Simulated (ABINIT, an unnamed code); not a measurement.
# Converging GW for LiTaO3 (R3c) in ABINIT

What does each rung of G0W0 on LiTaO3 (R3c) cost, and what does it buy?

Main program and level: ABINIT 10.8.3; LDA and many-body steps on it, plane waves.

## (1) The structure

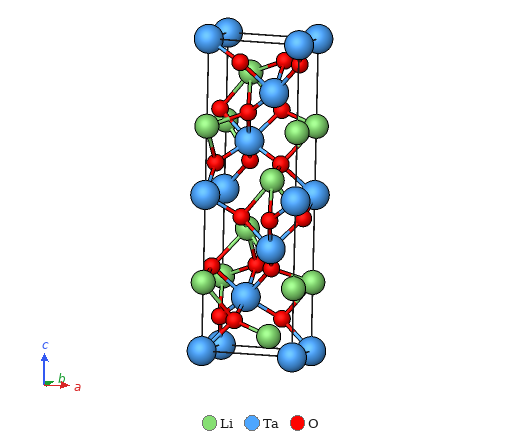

The starting structure, seen slightly off an axis (lithium green, tantalum blue, oxygen red). This picture shows the conventional cell, with its axes. Bonds to atoms that aren't drawn are left out. Some periodic images of atoms are drawn too.

Coordinates:

```cif
data_structure
_symmetry_space_group_name_H-M 'R3c:H'
_symmetry_Int_Tables_number 161
_cell_length_a 5.1540
_cell_length_b 5.1540
_cell_length_c 13.7830
_cell_angle_alpha 90.000
_cell_angle_beta 90.000
_cell_angle_gamma 120.000
_cell_volume 317.08
loop_
_atom_site_label
_atom_site_type_symbol
_atom_site_symmetry_multiplicity
_atom_site_Wyckoff_symbol
_atom_site_fract_x
_atom_site_fract_y
_atom_site_fract_z
_atom_site_occupancy
Li1 Li 6 a 0.66667 0.33333 0.05253 1
Ta1 Ta 6 a 0.66667 0.33333 0.33243 1
O1 O 18 b 0.01004 0.38280 0.26353 1
```

The cell and positions come from the Crystallography Open Database and are kept as given unless a step says otherwise. Spin-orbit coupling is left out unless a step names it.

## (2) Empty states on the mesh, 4×4×4 mesh, 569 bands

This step: ABINIT 10.8.3; DFT, LDA, plane waves, norm-conserving pseudopotentials.

The sums over transitions need many empty states on a uniform mesh; this step solves for them.

The input, run.abi:

```
acell 3*1.0 Angstrom
rprim 
  2.576999999999 1.487831643701 4.594333333300
  -2.576999999999 1.487831643701 4.594333333300
  -0.000000000000 -2.975663287402 4.594333333300
ntypat 3
znucl 3 73 8
natom 10
typat 1 1 2 2 3 3 3 3 3 3
xred 
  0.280800000000 0.280800000000 0.280800000000
  0.780800000000 0.780800000000 0.780800000000
  0.000900000000 0.000900000000 0.000900000000
  0.500900000000 0.500900000000 0.500900000000
  0.119270000000 0.363700000000 0.726430000000
  0.726430000000 0.119270000000 0.363700000000
  0.363700000000 0.726430000000 0.119270000000
  0.226430000000 0.863700000000 0.619270000000
  0.863700000000 0.619270000000 0.226430000000
  0.619270000000 0.226430000000 0.863700000000
pp_dirpath "pseudos"
pseudos "Li.upf, Ta.upf, O.upf"
ecut 36
ngkpt 4 4 4
nshiftk 1
shiftk 0 0 0
kptopt 1
chksymbreak 0
iscf -2
irdden 1
istwfk *1
nband 569
nbdbuf 50
tolwfr 1e-09
nstep 60
prtvol 0
indata_prefix "in"
outdata_prefix "out"
tmpdata_prefix "tmp"
```

Started as:

```bash
OMP_NUM_THREADS=1 mpirun -n 13 abinit run.abi > log
```

Numbers of over 12 decimals in the logs are rounded to 6 here.

What it wrote:

```text
.Version 10.8.3 of ABINIT. v10.8.2 released Aug 2026.

 Symmetries : space group R3 c (#161); Bravais hR (rhombohedral)
[... echo of the input left out ...]
== DATASET  1 ==================================================================
-   mpi_nproc: 13, omp_nthreads: 1 (-1 if OMP is not activated)

--- !DatasetInfo
iteration_state: {dtset: 1, }
dimensions: {natom: 10, nkpt: 13, mband: 569, nsppol: 1, nspinor: 1, nspden: 1, mpw: 7373, }
cutoff_energies: {ecut:  36.0, pawecutdg:  -1.0, }
[...]
5.91076    5.91289    5.92971    5.95067    5.95069    5.97955    5.99717    5.99737
   6.02092    6.04445    6.04696    6.04773    6.05097    6.05690    6.06492    6.08460
   6.13068
 prteigrs : prtvol=0 or 1, do not print more k-points.

== END DATASET(S) ==============================================================
================================================================================

 -outvars: echo values of variables after computation  --------
            nband         569
             nkpt          13
          spgroup         161
 [... the other variables as echoed above ...]

 Calculation completed.
```

Run time: 5.9 min. Hardware: 13 MPI ranks of Arm Neoverse V2, shared host; peak memory 2.2 GiB.

This step gave:

- gap: 3.817 eV
- k of the valence top: 0, 0, 0
- k of the conduction bottom: 0, 0, 0
- least direct gap: 3.817 eV
- k points computed: 13
- lowest point of the top converged band, above the valence top: 149.0610 eV

On this mesh the gap is 3.817 eV.

The density comes from a self-consistent run that is not shown.

## (3) Screening, 4×4×4 mesh, 94 bands, screening to 76.2 eV

The RPA dielectric matrix is built and inverted for each q.

This step: RPA screening on LDA, plane waves, norm-conserving pseudopotentials.

Edit run.abi of step 2 so:

```diff
@@ -28,10 +28,11 @@
 chksymbreak 0
-iscf -2
-irdden 1
 istwfk *1
-nband 569
-nbdbuf 50
-tolwfr 1e-09
-nstep 60
-prtvol 0
+occopt 1
+irdwfk 1
+optdriver 3
+nband 94
+ecuteps 2.8
+inclvkb 2
+awtr 1
+symchi 1
 indata_prefix "in"
```

Started as:

```bash
OMP_NUM_THREADS=1 mpirun -n 16 abinit run.abi > log
```

What it wrote:

```text
.Version 10.8.3 of ABINIT. v10.8.2 released Aug 2026.

 Symmetries : space group R3 c (#161); Bravais hR (rhombohedral)
[... echo of the input left out ...]
== DATASET  1 ==================================================================
-   mpi_nproc: 16, omp_nthreads: 1 (-1 if OMP is not activated)

--- !DatasetInfo
iteration_state: {dtset: 1, }
dimensions: {natom: 10, nkpt: 13, mband: 94, nsppol: 1, nspinor: 1, nspden: 1, mpw: 7373, }
cutoff_energies: {ecut:  36.0, pawecutdg:  -1.0, }
electrons: {nelect:   6.80000000E+01, charge:   0.00000000E+00, occopt:   1.00000000E+00, tsmear:   1.00000000E-02, }

 SCREENING: Calculation of the susceptibility and dielectric matrices

 Based on a program developped by R.W. Godby, V. Olevano, G. Onida, and L. Reining.
 Incorporated in ABINIT by V. Olevano, G.-M. Rignanese, and M. Torrent.
.Using double precision arithmetic ; gwpc =  8

[... cell and pseudopotentials left out ...]
--------------------------------------------------------------------------------

 ==== K-mesh for the wavefunctions ====
 Number of points in the irreducible wedge :    13
[... list of points left out ...]
 Together with  6 symmetry operations and time-reversal symmetry
 yields    64 points in the full Brillouin Zone.

 ==== Q-mesh for the screening function ====
 Number of points in the irreducible wedge :    13
[... list of points left out ...]
 Together with  6 symmetry operations and time-reversal symmetry
 yields    64 points in the full Brillouin Zone.

 setmesh: FFT mesh size selected  =    36x   36x   36
          total number of points  =        46656

 vcoul_init : cutoff-mode = AUXILIARY_FUNCTION
 q-points for optical limit:   1
     1)      0.000010    0.000020    0.000030

- screening: taking advantage of time-reversal symmetry
- Maximum band index for partially occupied states nbvw = 34
- Remaining bands to be divided among processors   nbcw = 60
- Number of bands treated by each node ~3

 Number of electrons calculated from density =   68.0000; Expected =   68.0000
 average of density, n =  0.095339
 r_s =    1.3579
 omega_plasma =   29.7845 [eV]

 calculating chi0 at frequencies [eV] :
  1    0.000000E+00    0.000000E+00
  2    0.000000E+00    2.978453E+01

--------------------------------------------------------------------------------
  q-point number  1        q = ( 0.000000, 0.000000, 0.000000) [r.l.u.]
--------------------------------------------------------------------------------
[... chi0 elements left out ...]
 For q-point:  0.000010 0.000020 0.000030
  dielectric constant =   4.9634
  dielectric constant without local fields =   5.2906

  Average fulfillment of the sum rule on Im[epsilon] for q-point    1 :     42.52  [%]
[... wings left out ...]
  q-point number  2        q = ( 0.250000, 0.000000, 0.000000) [r.l.u.]
--------------------------------------------------------------------------------
[... chi0 elements left out ...]
  Average fulfillment of the sum rule on Im[epsilon] for q-point    2 :     58.27  [%]

 [... 11 further q-points ...]
```

Run time: 59 s. Hardware: 16 MPI ranks; peak memory 9 GiB; 16 min of CPU time.

Numbers from this step:

| Quantity | Value |
| --- | --- |
| ε∞ with local fields, on this mesh, along the program's q direction | 4.963 |
| the same without local fields | 5.291 |
| plasma frequency | 29.78 eV |
| plane waves in the screening matrix | 169 |

Local fields lower ε∞ by 6 %.

## (4) 94 bands, 76.2 eV

The self-energy is evaluated for the states that the input lists, and the levels follow from it, in one-shot runs by the linearised quasiparticle equation.

This step: G0W0 on LDA, plane waves, norm-conserving pseudopotentials.

Edit run.abi of step 3 so:

```diff
@@ -31,8 +31,15 @@
 irdwfk 1
-optdriver 3
+optdriver 4
 nband 94
+gwcalctyp 0
+ecutsigx 36
+symsigma 1
+nkptgw 1
+kptgw 
+  0.0000000000 0.0000000000 0.0000000000
+bdgw 
+  33 36
 ecuteps 2.8
-inclvkb 2
-awtr 1
-symchi 1
+irdscr 1
+ppmodel 1
 indata_prefix "in"
```

What it wrote:

```text
.Version 10.8.3 of ABINIT. v10.8.2 released Aug 2026.

 Symmetries : space group R3 c (#161); Bravais hR (rhombohedral)
[... echo of the input left out ...]
== DATASET  1 ==================================================================
-   mpi_nproc: 16, omp_nthreads: 1 (-1 if OMP is not activated)

--- !DatasetInfo
iteration_state: {dtset: 1, }
dimensions: {natom: 10, nkpt: 13, mband: 94, nsppol: 1, nspinor: 1, nspden: 1, mpw: 7373, }
cutoff_energies: {ecut:  36.0, pawecutdg:  -1.0, }
electrons: {nelect:   6.80000000E+01, charge:   0.00000000E+00, occopt:   1.00000000E+00, tsmear:   1.00000000E-02, }

 SIGMA: Calculation of the GW corrections

 Based on a program developped by R.W. Godby, V. Olevano, G. Onida, and L. Reining.
 Incorporated in ABINIT by V. Olevano, G.-M. Rignanese, and M. Torrent.
.Using double precision arithmetic ; gwpc =  8

[... cell and pseudopotentials left out ...]
--------------------------------------------------------------------------------

 ==== K-mesh for the wavefunctions ====
 Number of points in the irreducible wedge :    13
[... list of points left out ...]
 Together with  6 symmetry operations and time-reversal symmetry
 yields    64 points in the full Brillouin Zone.

 ==== Q-mesh for screening function ====
 Number of points in the irreducible wedge :    13
[... list of points left out ...]
 Together with  6 symmetry operations and time-reversal symmetry
 yields    64 points in the full Brillouin Zone.

 vcoul_init : cutoff-mode = AUXILIARY_FUNCTION
 q-points for optical limit:   1
     1)      0.000010    0.000020    0.000030
 setmesh: FFT mesh size selected  =    60x   60x   60
          total number of points  =       216000

 Number of electrons calculated from density =   68.0000; Expected =   68.0000
 average of density, n =  0.095339
 r_s =    1.3579
 omega_plasma =   29.7845 [eV]

 === KS Band Gaps ===
  >>>> For spin  1
   Minimum direct gap =   3.8169 [eV], located at k-point      :   0.0000  0.0000  0.0000
   Fundamental gap    =   3.8169 [eV], Top of valence bands at :   0.0000  0.0000  0.0000
                                       Bottom of conduction at :   0.0000  0.0000  0.0000
 SIGMA fundamental parameters:
 PLASMON POLE MODEL  1
 number of plane-waves for SigmaX                 7325
 number of plane-waves for SigmaC and W            169
 number of plane-waves for wavefunctions          7325
 number of bands                                    94
 number of independent spin polarizations            1
 number of spinorial components                      1
 number of k-points in IBZ                          13
 number of q-points in IBZ                          13
 number of symmetry operations                       6
 number of k-points in BZ                           64
 number of q-points in BZ                           64
 number of frequencies for dSigma/dE                 9
 frequency step for dSigma/dE [eV]                0.25
 number of omega for Sigma on real axis              0
 max omega for Sigma on real axis  [eV]           0.00
 zcut for avoiding poles [eV]                     0.10

 EPSILON^-1 parameters (SCR file):
 dimension of the eps^-1 matrix on file            169
 dimension of the eps^-1 matrix used               169
 number of plane-waves for wavefunctions          7325
 number of bands                                    94
 number of q-points in IBZ                          13
 number of frequencies                               2
 number of real frequencies                          1
 number of imag frequencies                          1

 matrix elements of self-energy operator (all in [eV])

 Perturbative Calculation

--- !SelfEnergy_ee
iteration_state: {dtset: 1, }
kpoint     : [   0.000,    0.000,    0.000, ]
spin       : 1
KS_gap     :    3.817
QP_gap     :    6.022
Delta_QP_KS:    2.205
data: !SigmaeeData |
     Band     E0 <VxcDFT>   SigX SigC(E0)      Z dSigC/dE  Sig(E)    E-E0       E
       33   3.889 -19.694 -24.906   5.046   0.782  -0.278 -19.824  -0.129   3.759
       34   3.889 -19.694 -24.906   5.046   0.782  -0.278 -19.824  -0.129   3.759
       35   7.706 -15.964  -9.978  -3.490   0.832  -0.202 -13.888   2.075   9.781
       36   7.706 -15.964  -9.978  -3.490   0.832  -0.202 -13.888   2.075   9.781

== END DATASET(S) ==============================================================
================================================================================

 -outvars: echo values of variables after computation  --------
           etotal      0.0000000000E+00
            nband          94
             nkpt          13
          spgroup         161
 [... the other variables as echoed above ...]

 Calculation completed.
```

Elapsed: 3.9 s, on 16 MPI ranks; peak memory 4.7 GiB; 61 s of CPU time.

This step gave:

```yaml
g0w0_gap_on_the_points_computed: 6.022 eV
starting_gap_on_the_mesh: 3.817 eV
k_of_the_valence_top: 0, 0, 0
k_of_the_conduction_bottom: 0, 0, 0
z_at_the_valence_top: 0.782
z_at_the_conduction_bottom: 0.832
least_direct_g0w0_gap_on_the_computed_points: 6.022 eV
```

The gap on the mesh goes from 3.82 eV to 6.02 eV, a correction of +2.21 eV.

## (5) Screening, 4×4×4 mesh, 232 bands, screening to 141.5 eV

This step: RPA screening on LDA, plane waves, norm-conserving pseudopotentials.

Edit run.abi of step 4 so:

```diff
@@ -31,15 +31,8 @@
 irdwfk 1
-optdriver 4
-nband 94
-gwcalctyp 0
-ecutsigx 36
-symsigma 1
-nkptgw 1
-kptgw 
-  0.0000000000 0.0000000000 0.0000000000
-bdgw 
-  33 36
-ecuteps 2.8
-irdscr 1
-ppmodel 1
+optdriver 3
+nband 232
+ecuteps 5.2
+inclvkb 2
+awtr 1
+symchi 1
 indata_prefix "in"
```

What it wrote:

```text
.Version 10.8.3 of ABINIT. v10.8.2 released Aug 2026.

 Symmetries : space group R3 c (#161); Bravais hR (rhombohedral)
[... echo of the input left out ...]
== DATASET  1 ==================================================================
-   mpi_nproc: 16, omp_nthreads: 1 (-1 if OMP is not activated)

--- !DatasetInfo
iteration_state: {dtset: 1, }
dimensions: {natom: 10, nkpt: 13, mband: 232, nsppol: 1, nspinor: 1, nspden: 1, mpw: 7373, }
cutoff_energies: {ecut:  36.0, pawecutdg:  -1.0, }
electrons: {nelect:   6.80000000E+01, charge:   0.00000000E+00, occopt:   1.00000000E+00, tsmear:   1.00000000E-02, }

 SCREENING: Calculation of the susceptibility and dielectric matrices

 Based on a program developped by R.W. Godby, V. Olevano, G. Onida, and L. Reining.
 Incorporated in ABINIT by V. Olevano, G.-M. Rignanese, and M. Torrent.
.Using double precision arithmetic ; gwpc =  8

[... cell and pseudopotentials left out ...]
--------------------------------------------------------------------------------

 ==== K-mesh for the wavefunctions ====
 Number of points in the irreducible wedge :    13
[... list of points left out ...]
 Together with  6 symmetry operations and time-reversal symmetry
 yields    64 points in the full Brillouin Zone.

 ==== Q-mesh for the screening function ====
 Number of points in the irreducible wedge :    13
[... list of points left out ...]
 Together with  6 symmetry operations and time-reversal symmetry
 yields    64 points in the full Brillouin Zone.

 setmesh: FFT mesh size selected  =    40x   40x   40
          total number of points  =        64000

 vcoul_init : cutoff-mode = AUXILIARY_FUNCTION
 q-points for optical limit:   1
     1)      0.000010    0.000020    0.000030

- screening: taking advantage of time-reversal symmetry
- Maximum band index for partially occupied states nbvw = 34
- Remaining bands to be divided among processors   nbcw = 198
- Number of bands treated by each node ~12

 Number of electrons calculated from density =   68.0000; Expected =   68.0000
 average of density, n =  0.095339
 r_s =    1.3579
 omega_plasma =   29.7845 [eV]

 calculating chi0 at frequencies [eV] :
  1    0.000000E+00    0.000000E+00
  2    0.000000E+00    2.978453E+01

--------------------------------------------------------------------------------
  q-point number  1        q = ( 0.000000, 0.000000, 0.000000) [r.l.u.]
--------------------------------------------------------------------------------
[... chi0 elements left out ...]
 For q-point:  0.000010 0.000020 0.000030
  dielectric constant =   4.9194
  dielectric constant without local fields =   5.3449

  Average fulfillment of the sum rule on Im[epsilon] for q-point    1 :     73.03  [%]
[... wings left out ...]
  q-point number  2        q = ( 0.250000, 0.000000, 0.000000) [r.l.u.]
--------------------------------------------------------------------------------
[... chi0 elements left out ...]
  Average fulfillment of the sum rule on Im[epsilon] for q-point    2 :     81.48  [%]

 [... 11 further q-points ...]
```

Elapsed: 5 min, on 16 MPI ranks; peak memory 14 GiB.

Numbers from this step:

```
ε∞ with local fields, on this mesh, along the program's q direction : 4.919
the same without local fields                                       : 5.345
plasma frequency                                                    : 29.78 eV
plane waves in the screening matrix                                 : 405
```

(Continued in part 2 of 2.)

[Paths, hosts, dates, memory and timing lines, banners, echoed tables and standing remarks are left out of the program output.]

[Logs are printed without paths, hosts, clocks, repeated set-up lines and the standing remarks that a program may print on its own settings, such as how far it seeks lower states.]

[Runs of the session that timed out or met a known fault of the program may be left out.]

[Hosts, paths, dates, database ids (printed as entryN), source tags and the programs' standing remarks are cut or masked in the printed files.]

[G0W0 gaps are taken among the corrected bands and points alone; a level outside them can change the order at an edge.]

[Where the unnamed code stands beside ABINIT at settings called matched, ABINIT's density can come from a denser mesh and the files from another edition; pairs whose starting gaps differed by over 0.03 eV were left out, so agreement reads better than it is.]
